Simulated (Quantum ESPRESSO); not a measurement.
# HfO2 (Fm-3m): what a setting does to the phonons, part 4 of 4

Which settings are enough for the phonons of HfO2 (Fm-3m)?

Quantum ESPRESSO 7.5; DFT LDA, scalar-relativistic, plane waves, PseudoDojo norm-conserving pseudopotentials.

So far. Step 16 (Zone-centre response, k mesh 12×12×12): The highest optical mode without the LO-TO term lies at 611.5 cm⁻¹, -0.0 from the run before, and the lowest at 258.8 cm⁻¹. Step 18 (Linear response at Γ, k mesh 14×14×14): The highest optical mode without the LO-TO term lies at 611.6 cm⁻¹, +0.0 from the run before, and the lowest at 258.8 cm⁻¹. The relaxed cell has a = 4.962 Å (conventional setting).

## (19) Ground state, k mesh 16×16×16

Contents of scf.in:

```
 &control
    calculation='scf',
    prefix='x',
    outdir='./tmp',
    pseudo_dir='./pseudo',
    tprnfor=.true.,
    tstress=.true.,
 /
 &system
    ibrav=2,
    celldm(1)=9.37628227,
    nat=3,
    ntyp=2,
    ecutwfc=92.0,
    occupations='fixed',
    nbnd=14,
 /
 &electrons
    conv_thr=1.0d-12,
    mixing_beta=0.7,
    electron_maxstep=100,
 /
ATOMIC_SPECIES
 Hf    178.4900  Hf.upf
 O      15.9990  O.upf
ATOMIC_POSITIONS crystal
 Hf     0.000000000   0.000000000   0.000000000
 O      0.750000000   0.750000000   0.750000000
 O      0.250000000   0.250000000   0.250000000
K_POINTS automatic
 16 16 16 0 0 0
```

On the command line:

```
> OMP_NUM_THREADS=1 mpirun -n 8 pw.x -nk 8 -in scf.in > scf.out
```

What it wrote:

```text
[banners, grids, parts of the stress and lines that vanish by symmetry left out]
[banner, memory and clock lines left out]
Program PWSCF v.7.5

[...]
kinetic-energy cutoff     =      92.0000  Ry
     charge density cutoff     =     368.0000  Ry
     scf convergence threshold =      1.0E-12
[...]
Exchange-correlation= SLA  PW   NOGX NOGC
                           (   1   4   0   0   0   0   0)
[...]
48 Sym. Ops., with inversion, found
[...]
number of k points=   145
[...]
End of self-consistent calculation
[...]
highest occupied, lowest unoccupied level (ev):    13.0529   16.8501
!    total energy              =    -179.42100946 Ry
[...]
convergence has been achieved in  21 iterations
[...]
atom    1 type  1   force =     0.00000000    0.00000000    0.00000000
     atom    2 type  2   force =     0.00000000    0.00000000   -0.00000000
     atom    3 type  2   force =     0.00000000    0.00000000    0.00000000
     Total force =     0.000000     Total SCF correction =     0.000000
[...]
total   stress  (Ry/bohr**3)                   (kbar)     P=       -0.02
[...]
XML data file, charge density, pseudopotentials, collected wavefunctions
```

Run time: 47 s. Hardware: 8 MPI ranks of Arm Neoverse V1, shared host.

## (20) Zone-centre response, k mesh 16×16×16

It starts from a fresh copy of the ground state of step 19.

Contents of ph.in:

```
phonons
 &inputph
    prefix='x',
    outdir='./tmp',
    fildyn='s.dyn',
    tr2_ph=1.0d-18,
    epsil=.true.,
 /
0.000000000000 0.000000000000 0.000000000000
```

On the command line:

```
> OMP_NUM_THREADS=1 mpirun -n 8 ph.x -nk 8 -in ph.in > ph.out
```

What it wrote:

```text
[banners, grids, parts of the stress and lines that vanish by symmetry left out]
[banner, memory and clock lines left out]
Program PHONON v.7.5

[...]
Exchange-correlation= PW
                           (   1   4   0   0   0   0   0)
[...]
kinetic-energy cut-off    =      92.0000  Ry
     charge density cut-off    =     368.0000  Ry
     convergence threshold     =      1.0E-18
[...]
Exchange-correlation= PW
                           (   1   4   0   0   0   0   0)
[...]
q = (   0.0000000   0.0000000   0.0000000 )
     49 Sym.Ops. (with q -> -q+G )
     G cutoff =  819.5009  (  24597 G-vectors)     FFT grid: ( 45, 45, 45)
     number of k points=   145
[...]
Mode symmetry, O_h (m-3m)  point group:
[...]
Dielectric constant
[...]
End of electric fields calculation
          Dielectric constant in cartesian axis
          (       5.228476837      -0.000000000      -0.000000000 )
[...]
Effective charges Sum: Mean:        0.00011
[...]
Effective charges (d Force / dE) in cartesian axis with asr applied:
           atom    1  Hf    Mean Z*:        5.54583
[...]
atom    2  O     Mean Z*:       -2.77291
[...]
atom    3  O     Mean Z*:       -2.77291
[...]
q = (    0.000000000   0.000000000   0.000000000 )
[...]
freq (    1) =       0.005824 [THz] =       0.194261 [cm-1]
     freq (    2) =       0.005824 [THz] =       0.194261 [cm-1]
     freq (    3) =       0.005824 [THz] =       0.194261 [cm-1]
     freq (    4) =       7.757718 [THz] =     258.769626 [cm-1]
     freq (    5) =       7.757718 [THz] =     258.769626 [cm-1]
     freq (    6) =       7.757718 [THz] =     258.769626 [cm-1]
     freq (    7) =      18.333890 [THz] =     611.552748 [cm-1]
     freq (    8) =      18.333890 [THz] =     611.552748 [cm-1]
     freq (    9) =      18.333890 [THz] =     611.552748 [cm-1]
[...]
Mode symmetry, O_h (m-3m)  point group:
     freq (   1-   3) =          0.2  [cm-1]   --> T_1u G_15  G_4- I
     freq (   4-   6) =        258.8  [cm-1]   --> T_1u G_15  G_4- I
     freq (   7-   9) =        611.6  [cm-1]   --> T_2g G_25' G_5+ R
```

Wall time 12 min (8 MPI ranks); 1.6 h of CPU time.

The highest optical mode without the LO-TO term lies at 611.5 cm⁻¹, -0.0 from the run before, and the lowest at 258.8 cm⁻¹.

## (21) The series together: k divisions

No sum rule. Series, by row:

```
k divisions (longest)  mode 1 (cm⁻¹)  mode 2 (cm⁻¹)  mode 3 (cm⁻¹)  mode 4 (cm⁻¹)  mode 5 (cm⁻¹)  mode 6 (cm⁻¹)  mode 7 (cm⁻¹)  mode 8 (cm⁻¹)  mode 9 (cm⁻¹)  mean ε∞  pressure (GPa)  CPU time (s)
                    4           0.81           0.81           0.81            258            258            258          611.3          611.3          611.3    5.249               0         384.2
                    6           -0.6           -0.6           -0.6          258.7          258.7          258.7          611.5          611.5          611.5     5.23               0         695.6
                    8           1.05           1.05           1.05          258.8          258.8          258.8          611.6          611.6          611.6    5.228               0          1309
                   10           0.68           0.68           0.68          258.8          258.8          258.8          611.6          611.6          611.6    5.228               0          1980
                   12          -0.67          -0.67          -0.67          258.8          258.8          258.8          611.5          611.5          611.5    5.228               0          3083
                   14           0.89           0.89           0.89          258.8          258.8          258.8          611.6          611.6          611.6    5.228               0          4405
                   16           0.19           0.19           0.19          258.8          258.8          258.8          611.5          611.5          611.5    5.229               0          6079
```

Shifts of the modes along the series. Table of frequency less that of the tightest run by k divisions:

```
k divisions  optical mode 1 (cm⁻¹)  optical mode 4 (cm⁻¹)
       4.00                  -0.81                  -0.27
       6.00                  -0.04                  -0.01
       8.00                   0.01                   0.01
      10.00                   0.01                   0.01
      12.00                  -0.01                      0
      14.00                   0.01                   0.01
      16.00                      0                      0
```

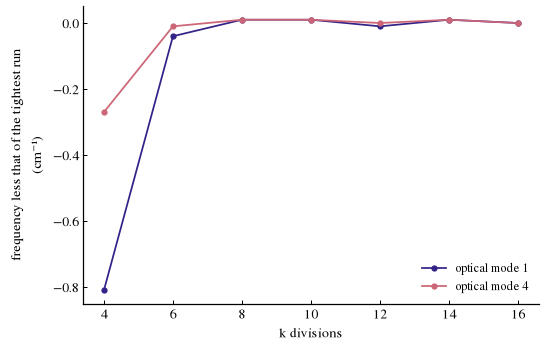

Frequency less that of the tightest run, plotted against k divisions.

The optical modes lie up to 0.8 cm⁻¹ from the reference run of the series, and 0.01 cm⁻¹ in the run next to it. These are the frequencies of ph.x before the sum rule.

## (22) Outcome

| Item | Value |
| --- | --- |
| space group after relaxation | Fm-3m |
| volume per atom | 10.2 Å³ |
| gap on the k-mesh | 3.80 eV |
| highest optical zone-centre mode (no LO-TO term) | 611.5 cm⁻¹ |
| lowest optical zone-centre mode | 258.8 cm⁻¹ |
| highest mode moved by the LO-TO term | 645.2 cm⁻¹ |
| mean high-frequency dielectric constant | 5.23 |
| largest Born charge in size (third of the trace) | 5.55 e |
| mean static dielectric constant | 32.5 |
| imaginary optical modes at the zone centre (no q mesh in this session) | none |
| shift between the two tightest values of k divisions | 0.0100 cm⁻¹ |

The step to the tightest k divisions moves no mode (acoustic ones at Γ apart) by more than 0.05 cm⁻¹, and from k divisions 4 on these modes hold within 1 cm⁻¹ of the tightest run. Over the series in k divisions the highest listed mode runs from 611.3 to 611.6 cm⁻¹ and the CPU time spans a factor of 16. At the LDA level the optical modes of HfO2 (Fm-3m) at the zone centre (no LO-TO term) run from 259 to 612 cm⁻¹. Along the directions run, the highest mode that the macroscopic field moves lies at 645 cm⁻¹. Lattice motion raises the mean dielectric constant from 5.228 to 32.50. The Born charge of Hf is 5.546 e against a formal charge of +4: displacements drive charge along the bonds, a mark of mixed ionic and covalent bonding and of large LO-TO splittings. Of the 6 optical modes, 3 are infrared active alone and 3 are Raman active alone; inversion symmetry keeps the two sets apart. These are harmonic frequencies at zero temperature: anharmonic shifts and linewidths and thermal expansion are left out. Spin-orbit coupling is left out, which can matter for the heavy elements here.

[Host names and launcher messages were left out of these logs when they were recorded.]

[Logs are printed without paths, hosts, clocks, repeated set-up lines and the standing remarks that a program may print on its own settings, such as how far it seeks lower states.]

[Hosts, paths, dates, database ids (printed as entryN), source tags and the programs' standing remarks are cut or masked in the printed files.]
